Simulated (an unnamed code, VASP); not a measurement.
## CuI (Marshite) in two plane-wave programs

Aim: how closely do two programs agree when they are given the same cell, functional and k mesh? The cell comes out of the VASP series on this material, whose earlier steps may have relaxed, scaled or displaced it; both programs get it as it stands.

Calculated with the unnamed code; plane waves, with VASP 6.6.1 beside it; relaxation of cell and atoms at PBEsol with D3(BJ) and relaxation of cell and atoms at r2SCAN with rVV10.

### 1. Starting point

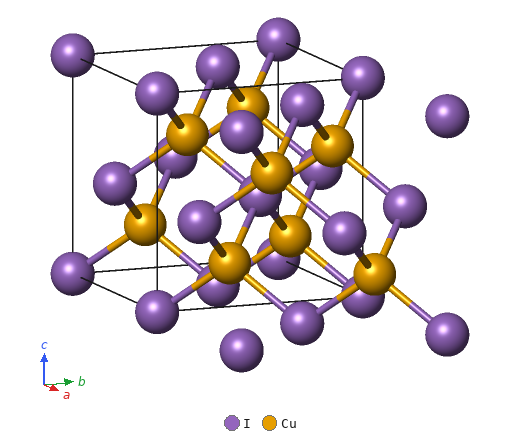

The cell as given, slightly off an axis (iodine purple, copper orange). 2×1×1 cells are drawn. This picture shows the conventional cell, with its axes. Bonds to atoms that aren't drawn are left out. Some periodic images of atoms are drawn too.

### 2. VASP: relaxation of cell and atoms, PBEsol with D3(BJ)

The relaxed volume is the usual yardstick between codes: its relative difference is about their pressure difference at one cell divided by the bulk modulus.

Lines of VASP's logs that name or quote its potential files are left out.

INCAR

```
SYSTEM = CuI
PREC = Accurate
ENCUT = 450
EDIFF = 1E-07
NELM = 100
ISMEAR = 0
SIGMA = 0.03
LREAL = .FALSE.
ALGO = Normal
GGA = PS
IVDW = 12
NBANDS = 15
LORBIT = 11
LWAVE = .FALSE.
LCHARG = .FALSE.
KPAR = 2
IBRION = 2
NSW = 50
ISIF = 3
EDIFFG = -0.002
```

POSCAR

```
CuI
1.0
    0.0000000000      2.9316378441      2.9316378441
    2.9316378441      0.0000000000      2.9316378441
    2.9316378441      2.9316378441      0.0000000000
I Cu
1 1
Direct
    0.0000000000      0.0000000000      0.0000000000
    0.7500000000      0.7500000000      0.7500000000
```

KPOINTS

```
Automatic mesh
0
Gamma
6 6 6
0 0 0
```

The projector-augmented-wave data sets are I and Cu (PBE family, release 64).

Launch:

```
> mpirun -np 2 vasp_std
```

Numbers of over 12 decimals in the logs are rounded to 6 here.

Log:

```text
[banner, memory and clock lines left out]
running    2 mpi-ranks, on    1 nodes
 distrk:  each k-point on    1 cores,    2 groups
 distr:  one band on    1 cores,    1 groups

 POSCAR found type information on POSCAR I Cu
 POSCAR found :  2 types and       2 ions
|                                                                             |
|               ----> ADVICE to this user running VASP <----                  |
|                                                                             |
|     You enforced a specific xc type in the INCAR file but a different       |
|     [... a line on the potential file left out ...]
|     I HOPE YOU KNOW WHAT YOU ARE DOING!                                     |
|                                                                             |

 LDA part: xc-table for (Slater+PW92), standard interpolation
 POSCAR, INCAR and KPOINTS ok, starting setup
 FFT: planning ... GRIDC
 FFT: planning ... GRID_SOFT
 FFT: planning ... GRID
 WAVECAR not read
 entering main loop
       N       E                     dE             d eps       ncg     rms          rms(c)
DAV:   1     0.899242078351E+02    0.89924E+02   -0.69027E+03   480   0.114E+03
DAV:   2    -0.625170048791E+00   -0.90549E+02   -0.82802E+02   508   0.229E+02
DAV:   3    -0.651130958122E+01   -0.58861E+01   -0.58027E+01   620   0.625E+01
DAV:   4    -0.666923018267E+01   -0.15792E+00   -0.15785E+00   572   0.985E+00
DAV:   5    -0.667722714471E+01   -0.79970E-02   -0.79967E-02   734   0.252E+00    0.662E+00
DAV:   6    -0.657495944962E+01    0.10227E+00   -0.48477E+00   487   0.632E+01    0.431E+00
DAV:   7    -0.630450722688E+01    0.27045E+00   -0.11281E+00   543   0.385E+01    0.189E+00
DAV:   8    -0.630575320512E+01   -0.12460E-02   -0.74148E-02   750   0.514E+00    0.681E-01
DAV:   9    -0.630058949458E+01    0.51637E-02   -0.18238E-02   586   0.407E+00    0.252E-01
DAV:  10    -0.630070345784E+01   -0.11396E-03   -0.89171E-04   628   0.247E-01    0.203E-01
DAV:  11    -0.630061013631E+01    0.93322E-04   -0.30382E-04   644   0.577E-01    0.496E-02
DAV:  12    -0.630061875600E+01   -0.86197E-05   -0.12513E-04   769   0.217E-01    0.462E-02
DAV:  13    -0.630061940171E+01   -0.64571E-06   -0.53832E-06   592   0.165E-02    0.444E-02
DAV:  14    -0.630061984830E+01   -0.44658E-06   -0.79467E-07   620   0.123E-02    0.742E-03
DAV:  15    -0.630061929284E+01    0.55546E-06   -0.15801E-06   683   0.394E-02    0.199E-02
DAV:  16    -0.630061890887E+01    0.38397E-06   -0.65202E-07   769   0.178E-02    0.104E-02
DAV:  17    -0.630061866880E+01    0.24007E-06   -0.13647E-07   340   0.122E-02    0.219E-03
DAV:  18    -0.630061870353E+01   -0.34737E-07   -0.46486E-08   317   0.162E-03
   1 F= -.70059250E+01 E0= -.70059250E+01  d E =-.700592E+01
 curvature:   0.00 expect dE= 0.000E+00 dE for cont linesearch  0.000E+00
 trial: gam= 0.00000 g(F)=  0.492E-46 g(S)=  0.676E-04 ort = 0.000E+00 (trialstep = 0.100E+01)
 search vector abs. value=  0.676E-04
 bond charge predicted
       N       E                     dE             d eps       ncg     rms          rms(c)
DAV:   1    -0.630047431491E+01    0.14435E-03   -0.19741E-02   480   0.332E+00    0.292E-01
DAV:   2    -0.629971620363E+01    0.75811E-03   -0.11698E-02   480   0.344E+00    0.130E-01
DAV:   3    -0.629915153701E+01    0.56467E-03   -0.24183E-03   480   0.169E+00    0.510E-02
DAV:   4    -0.629910728960E+01    0.44247E-04   -0.14124E-04   572   0.104E-01    0.182E-02
DAV:   5    -0.629910512277E+01    0.21668E-05   -0.52892E-06   677   0.534E-02    0.163E-02
DAV:   6    -0.629910404712E+01    0.10756E-05   -0.10796E-06   748   0.117E-02    0.691E-03
DAV:   7    -0.629910371479E+01    0.33234E-06   -0.44146E-07   668   0.257E-02    0.137E-03
DAV:   8    -0.629910371795E+01   -0.31584E-08   -0.17800E-07   388   0.270E-03
   2 F= -.70059445E+01 E0= -.70059445E+01  d E =-.195352E-04
 trial-energy change:   -0.000020  1 .order   -0.000022   -0.000068    0.000023
 step:   0.7083(harm=  0.7453)  dis= 0.00000  next Energy=    -7.005948 (dE=-0.230E-04)
 bond charge predicted
       N       E                     dE             d eps       ncg     rms          rms(c)
DAV:   1    -0.629967198935E+01   -0.56827E-03   -0.16839E-03   480   0.971E-01    0.846E-02
DAV:   2    -0.629960552567E+01    0.66464E-04   -0.97313E-04   480   0.100E+00    0.371E-02
DAV:   3    -0.629955948220E+01    0.46043E-04   -0.20044E-04   480   0.482E-01    0.151E-02
DAV:   4    -0.629955554394E+01    0.39383E-05   -0.12360E-05   610   0.342E-02    0.534E-03
DAV:   5    -0.629955532783E+01    0.21611E-06   -0.36328E-07   630   0.132E-02    0.470E-03
DAV:   6    -0.629955519609E+01    0.13174E-06   -0.54926E-08   268   0.479E-03    0.148E-03
DAV:   7    -0.629955517600E+01    0.20093E-07   -0.44182E-08   240   0.509E-03
   3 F= -.70059479E+01 E0= -.70059479E+01  d E =-.228848E-04
 curvature:  -0.36 expect dE=-0.264E-08 dE for cont linesearch -0.264E-08
 trial: gam= 0.00000 g(F)=  0.310E-46 g(S)=  0.724E-08 ort =-0.700E-06 (trialstep = 0.942E+00)
 search vector abs. value=  0.734E-08
 reached required accuracy - stopping structural energy minimisation
```

Parts of OUTCAR (step 2):

```text
ion  position               nearest neighbor table
   1  0.000  0.000  0.000-   2 2.54   2 2.54   2 2.54   2 2.54
   2  0.750  0.750  0.750-   1 2.54   1 2.54   1 2.54   1 2.54

  LATTYP: Found a face centered cubic cell.
 ALAT       =     5.8632756882

 Subroutine GETGRP returns: Found 24 space group operations
 (whereof 24 operations were pure point group operations)

The static configuration has the point symmetry T_d .

 Found     16 irreducible k-points:

   k-points           NKPTS =     16   k-points in BZ     NKDIM =     16   number of bands    NBANDS=     15

   dimension x,y,z NGX =    30 NGY =   30 NGZ =   30
   dimension x,y,z NGXF=    60 NGYF=   60 NGZF=   60

   ENCUT  =  450.0 eV  33.07 Ry    5.75 a.u.   7.17  7.17  7.17*2*pi/ulx,y,z

   NELECT =      18.0000    total number of electrons

 k-points in reciprocal lattice and weights: Automatic mesh
   0.00000000  0.00000000  0.00000000       0.005
   0.16666667  0.00000000  0.00000000       0.037
   0.33333333  0.00000000  0.00000000       0.037
   0.50000000  0.00000000  0.00000000       0.019
   0.16666667  0.16666667  0.00000000       0.028
   0.33333333  0.16666667  0.00000000       0.111
   0.50000000  0.16666667  0.00000000       0.111
  -0.33333333  0.16666667  0.00000000       0.111
  -0.16666667  0.16666667  0.00000000       0.056
[...]
-0.33333333  0.33333333  0.16666667       0.111
  -0.33333333  0.50000000  0.16666667       0.056

 Edisp (eV)   -0.70684

 average (electrostatic) potential at core
       1 -91.3273       2 -65.0065

 E-fermi :   5.5968

 k-point     1 :       0.0000    0.0000    0.0000
  band No.  band energies     occupation
    ...
      5       3.1112      2.00000
      6       3.1112      2.00000
      7       5.4503      2.00000
      8       5.4503      2.00000
      9       5.4503      2.00000
     10       6.7643      0.00000
     11      10.1569      0.00000
     12      10.1569      0.00000
     13      10.1569      0.00000
     14      13.6194      0.00000
    ...

 k-point     2 :       0.1667    0.0000    0.0000
  band No.  band energies     occupation
    ...
      5       3.0992      2.00000
      6       3.0992      2.00000
      7       4.3644      2.00000
      8       5.2009      2.00000
      9       5.2009      2.00000
     10       7.7029      0.00000
     11      10.2961      0.00000
     12      10.5561      0.00000
     13      10.5561      0.00000
     14      14.2072      0.00000
    ...

 k-point     3 :       0.3333    0.0000    0.0000
  band No.  band energies     occupation
    ...
      5       3.1111      2.00000
      6       3.1111      2.00000
      7       3.4767      2.00000
      8       4.7662      2.00000
      9       4.7662      2.00000
     10       7.7284      0.00000
     11      10.8172      0.00000
     12      10.8172      0.00000
     13      12.1056      0.00000
     14      14.0190      0.00000
    ...

 Edisp (eV)   -0.70639

  Total       0.00032     0.00032     0.00032    -0.00000     0.00000     0.00000
  in kB       0.01007     0.01007     0.01007    -0.00000     0.00000     0.00000
  external pressure =        0.01 kB  Pullay stress =        0.00 kB

  energy-cutoff  :      450.00
  volume of cell :       50.31
      direct lattice vectors                 reciprocal lattice vectors
     0.000000000  2.930107235  2.930107235    -0.170642219  0.170642219  0.170642219
     2.930107235 -0.000000000  2.930107235     0.170642219 -0.170642219  0.170642219
     2.930107235  2.930107235  0.000000000     0.170642219  0.170642219 -0.170642219

 POSITION                                       TOTAL-FORCE (eV/Angst)
 -----------------------------------------------------------------------------------
      0.00000      0.00000      0.00000        -0.000000     -0.000000      0.000000
      4.39516      4.39516      4.39516         0.000000      0.000000     -0.000000
 -----------------------------------------------------------------------------------
    total drift:                               -0.000001     -0.000001     -0.000001

  FREE ENERGIE OF THE ION-ELECTRON SYSTEM (eV)
  ---------------------------------------------------
  free  energy   TOTEN  =        -7.0059478667 eV

  energy  without entropy=       -7.0059478667  energy(sigma->0) =       -7.00594787

 reached required accuracy - stopping structural energy minimisation

 total charge
# of ion       s       p       d       tot
------------------------------------------
    1        1.488   2.773   0.071   4.331
    2        0.367   0.331   9.320  10.017
--------------------------------------------------
tot          1.854   3.103   9.390  14.348

[... 3 further parts left out ...]
```

CONTCAR:

```
CuI
   1.00000000000000
     0.0000000000000000    2.9301072348635930    2.9301072348635930
     2.9301072348635930   -0.0000000000000000    2.9301072348635930
     2.9301072348635930    2.9301072348635930    0.0000000000000000
  I               Cu
     1     1
Direct
     0.0000000000000000    0.0000000000000000    0.0000000000000000
     0.7500000000000000    0.7500000000000000    0.7500000000000000
```

### 3. The unnamed code: relaxation of cell and atoms, PBEsol with D3(BJ)

The unnamed code runs on its default PAW (the set named soft_2) files.

The same cell, functional, mesh and smearing now go to the unnamed code, which takes its cutoff from its data sets.

input.yaml

```yaml
crystal:
  lattice:
    - [0.0, 2.9316378441, 2.9316378441]
    - [2.9316378441, 0.0, 2.9316378441]
    - [2.9316378441, 2.9316378441, 0.0]
  atoms:
    - { symbol: I, position: [0.0, 0.0, 0.0] }
    - { symbol: Cu, position: [0.75, 0.75, 0.75] }
hamiltonian:
  xc: pbesol
  pseudopotentials: { kind: paw }
  dispersion: d3bj
kpoints:
  mp_grid: { grid: [6, 6, 6] }
scf:
  occupations: { method: gaussian, width: 0.03 }
relax:
  f_tol: 0.01
  max_steps: 60
  cell: { stress_tol: 0.05 }
output:
  forces: true
  stress: true
  write_density: true
  write_potential: true
  elf: true
  volumetric_format: npy
```

Launch:

```
> dft run input.yaml --threads 4 --pin off --max-ram 9216MiB --backend cpu --events-out ev --progress --plain --runs-dir out
```

Log:

```text
Engine: dft, aarch64-unknown-linux-gnu
Pseudopotentials: kind: paw
Pseudopotential: I, paw, valence charge 17, recommended cutoff 420 eV (normal), I.paw
Pseudopotential: Cu, paw, valence charge 19, recommended cutoff 420 eV (normal), Cu.paw
Functional definition: PBEsol
  exchange = pbesol_x
  correlation = pbesol_c
Crystal: 2 atoms, lattice volume = 50.392 Å³
Basis set: ecut = 420 eV, 941 PW (Γ), exchange–correlation on 60×60×60 points (8 copies of the dense FFT grid, shifted against one another)
Bands: 22, of which v1, the nominal top of the filled ones, is band 18 counted from 1 (17 counted from 0)
Symmetry: 24 space group operations
Space group: F-43m (ITA 216), of the structure as read, at distance tolerance 3.7e-5 Å
k-points: 16 of 216 (time reversal used)
Non-local potential: I, projectors of the file, l = 0: 2, l = 1: 2, l = 2: 2, l = 3: 2
Non-local potential: Cu, projectors of the file, l = 0: 3, l = 1: 2, l = 2: 3, l = 3: 1
PAW form: soft (Blöchl's): semilocal exchange-correlation on the pseudo side does not see the compensation charge
PAW frozen core: I, regenerated for the run's functional, and the local potential with it (the file was generated under x = pbe(κ = 0.804, μ = 0.219515), c = pbe(β = 0.066725))
PAW frozen core: Cu, regenerated for the run's functional, and the local potential with it (the file was generated under x = pbe(κ = 0.804, μ = 0.219515), c = pbe(β = 0.066725))
PAW one-centre angular grid: I, 590 points (default); XC on 64 Gauss nodes
PAW one-centre angular grid: Cu, 590 points (default); XC on 64 Gauss nodes
Initial density: superposition of atomic densities (neutral atoms: chi_scale 0, normalization atom), corrected by the library's trained network
Initial wavefunctions: pseudopotential atomic-orbital guess
Functional: x = pbesol(κ = 0.804, μ = 0.123457), c = pbesol(β = 0.046)
SCF iter   1: F=—  HF=-14021.985628 eV  |F-HF|=—  |Δ(HF+E_count)|=         —  Δρ=9.25e-3  dr2=2.50e-2  ethr=1.77e-3  ⟨swp⟩=6.1  Hψ=1725  notcnv=0
preconditioner: auto → none  [insulator: Δε(μ)=1.198 eV  Ē_g=9.363 eV  σ=0.030 eV  W_gap=1.00  n_scr=14 (ndim 8)  ℏωp=22.2 eV  f_vac=0.149  D(μ)=0.00/eV (n_scr^D=0)  ε∞_Penn≈6.6]
SCF iter   2: F=—  HF=-14021.991000 eV  |F-HF|=—  |Δ(HF+E_count)|=   5.37e-3  Δρ=1.22e-2  dr2=4.83e-2  ethr=6.95e-5  ⟨swp⟩=2.6  Hψ=844  notcnv=0
SCF iter   3: F=—  HF=-14021.978977 eV  |F-HF|=—  |Δ(HF+E_count)|=   1.20e-2  Δρ=1.73e-3  dr2=8.08e-4  ethr=6.95e-5  ⟨swp⟩=2.1  Hψ=672  notcnv=0
SCF iter   4: F=—  HF=-14021.978917 eV  |F-HF|=—  |Δ(HF+E_count)|=   5.95e-5  Δρ=3.61e-4  dr2=3.28e-5  ethr=2.24e-6  ⟨swp⟩=2.0  Hψ=536  notcnv=0
SCF iter   5: F=—  HF=-14021.978933 eV  |F-HF|=—  |Δ(HF+E_count)|=   1.57e-5  Δρ=4.14e-5  dr2=4.79e-7  ethr=9.11e-8  ⟨swp⟩=2.1  Hψ=450  notcnv=0
SCF iter   6: F=-14021.978932 eV  HF=-14021.978932 eV  |F-HF|=2.20e-9  |Δ(HF+E_count)|=   2.90e-7  Δρ=6.91e-6  dr2=2.85e-8  ethr=2.78e-10  ⟨swp⟩=9.2  Hψ=2397  notcnv=0
SCF 1 converged in 6 iterations: F = -14021.978932 eV  dr2 = 2.85e-8
  Residual-converged pass: ⟨swp⟩=1.0  Hψ=416  notcnv=0  max |occ|·‖R‖ = 6.9e-9 eV (tolerance 1.0e-8 eV)  dr2=2.85e-8  dr2_onsite=2.90e-8  max |Δocc| = 3.3e-210
  greatest PAW one-centre occupation: 1.000 electrons in one spin orbital (limit 2), on the Cu atom at site 1 (counted from 0), in its partial waves of l = 0
relax step   1: F+E_penalty+E_count = -14021.97893241 eV  Δ(F+E_penalty+E_count) = +0.000e0 eV  max|allowed force component| = 5.782e-17 eV/Å  Δτ_max = 0.0000 Å  P = -0.061 GPa  Ω = 50.392 Å³  (6 SCF iters, dr2 threshold 1.00e-7 eV, accepted)
[...]
relax step   2: F+E_penalty+E_count = -14021.97895883 eV  Δ(F+E_penalty+E_count) = -2.642e-5 eV  max|allowed force component| = 1.041e-17 eV/Å  Δτ_max = 0.0000 Å  P = -0.004 GPa  Ω = 50.340 Å³  energy of the carried Pulay correction = +1.601e-5 eV  (5 SCF iters, dr2 threshold 9.22e-9 eV, accepted)
[...]
relax step   3: F+E_penalty+E_count = -14021.97895883 eV  Δ(F+E_penalty+E_count) = -3.947e-10 eV  max|allowed force component| = 1.012e-17 eV/Å  Δτ_max = 0.0000 Å  P = -0.004 GPa  Ω = 50.340 Å³  stress off target by 4.04e-3 GPa  SCF on the basis re-selected at this cell (its energy is not comparable with the rows above)  (4 SCF iters)
basis re-selected at this cell: Δ(F+E_penalty+E_count) = -3.947e-10 eV, ΔP = -0.000 GPa vs the last step (what re-selecting the basis moved, of the pressure what is left beyond the Pulay correction that the steps carried, after the strain that the cell walked since its last selection, with what the two solves' SCF thresholds leave and, on support functions, any second-order correction that the steps lacked; it is no  [...]
SCF converged after 4 iterations
Free energy (F): -14021.978959 eV
Harris-Foulkes:  -14021.978959 eV  (|F-HF|=3.64e-12)
Internal energy: -14021.978959 eV  (E = F + TS)
E sigma→0 (E₀):  -14021.978959 eV
Fermi energy:    10.203396 eV
--- Per-component energies (eV) ---
  E_band       = -828.931504
  E_kinetic    = 491.545452
  E_local      = -7378.889784  (includes V_loc(G=0)·N_el)
  E_nonlocal   = 315.695137
  E_hartree    = 3436.182277
  E_xc         = -214.874080
  E_vxc        = -242.186195  (∫ρ·V_xc dr)
  E_paw        = -6374.447329  (= ΣΔE_a)
  E_vpaw       = -887.461247  (= ΣTr[D̂ρ^β])
  E_aug_tail   = 0.000295  (compensation charges beyond the density's cutoff)
  E_ewald      = -4297.103055
  E_disp       = -0.706215  (pairwise vdW)
  E_core_change = 0.618344  (= ΣΔE_core)
  E_smearing   = -0.000000  (= −TS)
  E_closure    = 0.000000  (closes the sum)
  Σ components = -14021.978959   (vs F -14021.978959, Δ=0.00e0)
--- Forces (eV/Å), atoms counted from 1 ---
  atom   1  I      0.00000000     0.00000000     0.00000000
  atom   2  Cu     0.00000000     0.00000000     0.00000000
  max |Σ_I F_I| component: 6.13e-17 eV/Å
--- Stress (GPa, compression-positive) ---
       -0.004042      -0.000000      -0.000000
       -0.000000      -0.004042      -0.000000
       -0.000000       0.000000      -0.004042
  P = ⅓ Tr σ = -0.0040 GPa (-0.040 kbar)
--- Band table (eV; the first three rows and the last of 16) ---
  k-point 0: bands = [... 14 lower, 7.2265, 9.5590, 9.5590, 9.5590, 10.8470, 14.2788, 14.2788, 14.2788]
  k-point 1: bands = [... 14 lower, 7.2146, 8.4757, 9.3097, 9.3097, 11.7888, 14.4068, 14.6800, 14.6800]
  k-point 2: bands = [... 14 lower, 7.2268, 7.5915, 8.8749, 8.8749, 11.8210, 14.9463, 14.9463, 16.2043]
  k-point 15: bands = [... 14 lower, 7.1734, 7.3252, 7.5637, 7.8948, 13.2267, 13.5552, 16.7900, 16.8629]
--- Relaxed structure (2 steps of the walk, 2 accepted, 1 SCFs on fresh bases) ---
  F+E_penalty+E_count = -14021.97895883 eV   max|allowed force component| = 1.012e-17 eV/Å   (the final SCF, on the basis selected at the relaxed cell)
  cell:  # Å, volume = 50.3403 Å³
    - [0, 2.930637, 2.930637]
    - [2.930637, 0, 2.930637]
    - [2.930637, 2.930637, 0]
  atoms:
    - { symbol: I, position: [0, 0, 0] }
    - { symbol: Cu, position: [0.750000, 0.750000, 0.750000] }
```

The job ended after 1.7 s (4 threads of Arm Neoverse V2, shared host; peak memory 0.37 GiB).

### 4. Side by side

Known differences besides the PAW data sets themselves: both relaxations stop at a tolerance, which leaves soft axes loose, and VASP keeps its plane-wave basis; the data sets hold 36 valence electrons in the unnamed code (default PAW (the set named soft_2) files) and 18 in VASP; the cutoff is 420 eV in the unnamed code and 450 eV in VASP; the unnamed code makes its cores anew for this functional, VASP keeps those of its PBE data sets; VASP leaves aspherical gradient terms in its spheres out (LASPH is not set), the unnamed code keeps them; the unnamed code adds a Pulay correction to the stress that steers its cell, VASP none. Total energies have different zeros and are not compared.

Both answers:

```
                                         quantity  unnamed  VASP  difference
                                      volume (Å³)   50.34  50.31     +0.05 %
edge a after relaxation, in the typed setting (Å)   4.144  4.144     +0.02 %
```

The walks stopped with 0.00 GPa left in the unnamed code and 0.00 GPa in VASP; each walk ends within a tolerance, so the volume difference is uncertain by about these residues over the bulk modulus, most in soft cells.

(Part 1 of 2 ends here.)

[Lines on the potential files, build, host, timing and source positions are cut from VASP's logs without a mark.]

[Logs are printed without paths, hosts, clocks, repeated set-up lines and the standing remarks that a program may print on its own settings, such as how far it seeks lower states.]

[Hosts, paths, dates, database ids (printed as entryN), source tags and the programs' standing remarks are cut or masked in the printed files.]
